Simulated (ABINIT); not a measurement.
# Beyond one shot: AlP (F-43m), part 3 of 3

Aim: iterate the self-energy on AlP (F-43m) and follow the gap from cycle to cycle.

ABINIT 10.8.3; PBE and many-body steps on it, plane waves. Known limits of the many-body steps: not at the basis limit; coarse k mesh.

So far. Step 8 (evGW0, cycle 4): Against the cycle before, the gap moves by −0.002 eV. Step 11 (evGW, cycle 1): Against G0W0 in ABINIT (4×4×4 mesh, 307 bands, screening to 359.2 eV, Godby-Needs plasmon pole), the gap moves by +0.302 eV.

## 13. Screening, 4×4×4 mesh, 307 bands, screening to 359.2 eV

This step: RPA screening on PBE from quasiparticle energies, plane waves, norm-conserving pseudopotentials.

The input, run.abi:

```
acell 3*1.0 Angstrom
rprim 
  -0.000000000000 2.736483713000 2.736483713000
  2.736483713000 -0.000000000000 2.736483713000
  2.736483713000 2.736483713000 -0.000000000000
ntypat 2
znucl 13 15
natom 2
typat 1 2
xred 
  0.000000000000 0.000000000000 0.000000000000
  0.750000000000 0.750000000000 0.750000000000
pp_dirpath "pseudos"
pseudos "Al.upf, P.upf"
ecut 18
ngkpt 4 4 4
nshiftk 1
shiftk 0 0 0
kptopt 1
chksymbreak 0
istwfk *1
occopt 1
irdwfk 1
optdriver 3
nband 307
ecuteps 13.2
inclvkb 2
awtr 1
symchi 1
irdqps 1
gwcalctyp 10
nqptdm 7
qptdm 
  0.2500000000 0.0000000000 0.0000000000
  0.5000000000 0.0000000000 0.0000000000
  0.2500000000 0.2500000000 0.0000000000
  0.5000000000 0.2500000000 0.0000000000
  -0.2500000000 0.2500000000 0.0000000000
  0.5000000000 0.5000000000 0.0000000000
  -0.2500000000 0.5000000000 0.2500000000
indata_prefix "in"
outdata_prefix "out"
tmpdata_prefix "tmp"
```

The input, mrgscr.stdin:

```
2
merged
q0_SCR
out_SCR
1
```

The run is started by

```console
$ OMP_NUM_THREADS=1 mpirun -n 8 abinit run.abi > log; mrgscr < mrgscr.stdin
```

Output:

```text
.Version 10.8.3 of ABINIT. v10.8.2 released Aug 2026.

 Symmetries : space group F-4 3 m (#216); Bravais cF (face-center cubic)
[... echo of the input left out ...]
== DATASET  1 ==================================================================
-   mpi_nproc: 8, omp_nthreads: 1 (-1 if OMP is not activated)

--- !DatasetInfo
iteration_state: {dtset: 1, }
dimensions: {natom: 2, nkpt: 8, mband: 307, nsppol: 1, nspinor: 1, nspden: 1, mpw: 1036, }
cutoff_energies: {ecut:  18.0, pawecutdg:  -1.0, }
[...]
q-point number  1        q = ( 0.250000, 0.000000, 0.000000) [r.l.u.]
--------------------------------------------------------------------------------
[... chi0 elements left out ...]
  Average fulfillment of the sum rule on Im[epsilon] for q-point    2 :    106.57  [%]

--------------------------------------------------------------------------------
  q-point number  2        q = ( 0.500000, 0.000000, 0.000000) [r.l.u.]
--------------------------------------------------------------------------------
[... chi0 elements left out ...]
  Average fulfillment of the sum rule on Im[epsilon] for q-point    3 :    101.84  [%]

 [... 5 further q-points ...]
```

Wall time 72 s (8 MPI ranks of Arm Neoverse N1, shared host); peak memory 1.4 GiB; 9.5 min of CPU time.

Numbers from this step:

| Property | Result |
| --- | --- |
| plasma frequency | 16.41 eV |
| plane waves in the screening matrix | 609 |

This screening reads the quasiparticle levels of the cycle before.

## 14. evGW, cycle 2

This step: evGW on PBE, plane waves, norm-conserving pseudopotentials.

Edit run.abi of step 13 so:

```diff
@@ -23,12 +23,10 @@
 irdwfk 1
-optdriver 3
+optdriver 4
 nband 307
-ecuteps 13.2
-inclvkb 2
-awtr 1
-symchi 1
-irdqps 1
 gwcalctyp 10
-nqptdm 7
-qptdm 
+ecutsigx 18
+symsigma 1
+nkptgw 8
+kptgw 
+  0.0000000000 0.0000000000 0.0000000000
   0.2500000000 0.0000000000 0.0000000000
@@ -40,2 +38,15 @@
   -0.2500000000 0.5000000000 0.2500000000
+bdgw 
+  1 8
+  1 8
+  1 8
+  1 8
+  1 8
+  1 8
+  1 8
+  1 8
+ecuteps 13.2
+irdscr 1
+ppmodel 1
+irdqps 1
 indata_prefix "in"
```

The run is started by

```console
$ OMP_NUM_THREADS=1 mpirun -n 8 abinit run.abi > log
```

Output:

```text
.Version 10.8.3 of ABINIT. v10.8.2 released Aug 2026.

 Symmetries : space group F-4 3 m (#216); Bravais cF (face-center cubic)
[... echo of the input left out ...]
== DATASET  1 ==================================================================
-   mpi_nproc: 8, omp_nthreads: 1 (-1 if OMP is not activated)

--- !DatasetInfo
iteration_state: {dtset: 1, }
dimensions: {natom: 2, nkpt: 8, mband: 307, nsppol: 1, nspinor: 1, nspden: 1, mpw: 1036, }
cutoff_energies: {ecut:  18.0, pawecutdg:  -1.0, }
[...]
.  kptgw no:  3; Maximum DeltaE = (  -0.224  -0.011) for band index:  1
[...]
.  kptgw no:  7; Maximum DeltaE = (  -0.022   0.002) for band index:  1
.  kptgw no:  8; Maximum DeltaE = (   0.036   0.012) for band index:  1

== END DATASET(S) ==============================================================
================================================================================

 -outvars: echo values of variables after computation  --------
           etotal      0.0000000000E+00
            nband         307
             nkpt           8
          spgroup         216
 [... the other variables as echoed above ...]

 Calculation completed.
```

Wall time 24 min (8 MPI ranks); peak memory 2.9 GiB.

Numbers from this step:

* quasiparticle gap on the mesh: 2.729 eV
* gap of the density functional on the mesh: 1.587 eV
* k of the valence top: 0, 0, 0
* k of the conduction bottom: 0.5, 0.5, 0
* least direct quasiparticle gap on the computed points: 4.481 eV

Against the cycle before, the gap moves by +0.018 eV.

## 15. The runs together

Times are wall times on 8 MPI ranks of Arm Neoverse N1, shared host, good to a factor of about two. A run's time includes the screening step that it read.

| run | mesh | bands | screening cutoff (eV) | DFT gap (eV) | gap on the mesh (eV) | direct (eV) | ε∞ used | time |
| --- | --- | --- | --- | --- | --- | --- | --- | --- |
| G0W0 | 4×4×4 | 307 | 359.2 | 1.587 | 2.409 | 4.130 | 10.73 | 4.7 min |
| evGW0, cycle 1 | 4×4×4 | 307 | 359.2 | 1.587 | 2.662 | 4.407 | 10.73 | 27 min |
| evGW0, cycle 2 | 4×4×4 | 307 | 359.2 | 1.587 | 2.536 | 4.266 | 10.73 | 27 min |
| evGW0, cycle 3 | 4×4×4 | 307 | 359.2 | 1.587 | 2.552 | 4.284 | 10.73 | 25 min |
| evGW0, cycle 4 | 4×4×4 | 307 | 359.2 | 1.587 | 2.550 | 4.282 | 10.73 | 25 min |
| evGW, cycle 1 | 4×4×4 | 307 | 359.2 | 1.587 | 2.711 | 4.465 | 8.89 | 26 min |
| evGW, cycle 2 | 4×4×4 | 307 | 359.2 | 1.587 | 2.729 | 4.481 | 8.64 | 26 min |

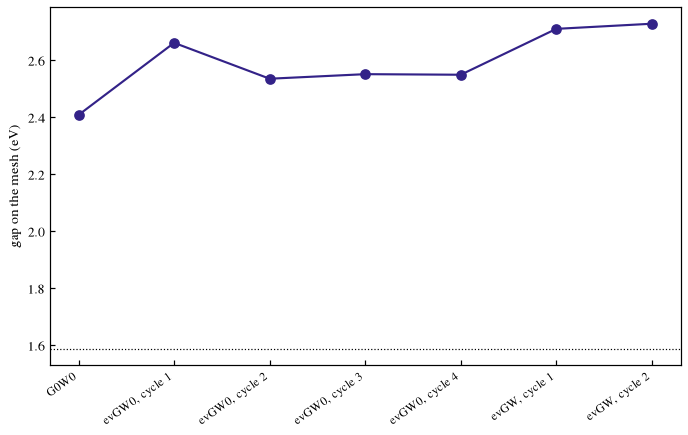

The gap through the cycles; the dotted line is the starting gap.

## 16. Outcome

```
G0W0           : 2.409 eV
evGW0, cycle 1 : 2.662 eV
evGW0, cycle 2 : 2.536 eV
evGW0, cycle 3 : 2.552 eV
evGW0, cycle 4 : 2.550 eV
evGW, cycle 1  : 2.711 eV
evGW, cycle 2  : 2.729 eV
known limits   : not at the basis limit; coarse k mesh
```

**Reading.** Only the bands that the input lists are updated; the others, empty or deep, keep the functional's energies or take a rigid shift. The evGW loop starts from the last levels of evGW0, so its cycles and time come on top of those. evGW0 ends at 2.55 eV, +0.14 eV from G0W0, after 4 cycles that took 1.7 h beside the first screening; the last moved the gap by 0.002 eV. evGW ends at 2.73 eV, +0.32 eV from G0W0, after 2 cycles that took 51 min beside the first screening; the last moved the gap by 0.018 eV. The first cycle of evGW0 takes the full correction, without the factor Z, so it overshoots the one-shot value. Bands and cutoff are finite, so the gap is not at the basis limit. The miss can reach some tenths of an eV and take either sign; the mesh is an error of its own. The 4×4×4 mesh is coarse for this cell, which bears on the long-range parts of exchange and screening. In the updated screening the q = 0 part is built from Kohn-Sham bands under a rigid shift, the other q from the quasiparticle levels.

[Paths, hosts, dates, memory and timing lines, banners, echoed tables and standing remarks are left out of the program output.]

[Logs are printed without paths, hosts, clocks, repeated set-up lines and the standing remarks that a program may print on its own settings, such as how far it seeks lower states.]

[Runs of the session that timed out or met a known fault of the program may be left out.]

[Hosts, paths, dates, database ids (printed as entryN), source tags and the programs' standing remarks are cut or masked in the printed files.]

[G0W0 gaps are taken among the corrected bands and points alone; a level outside them can change the order at an edge.]

[Where the unnamed code stands beside ABINIT at settings called matched, ABINIT's density can come from a denser mesh and the files from another edition; pairs whose starting gaps differed by over 0.03 eV were left out, so agreement reads better than it is.]
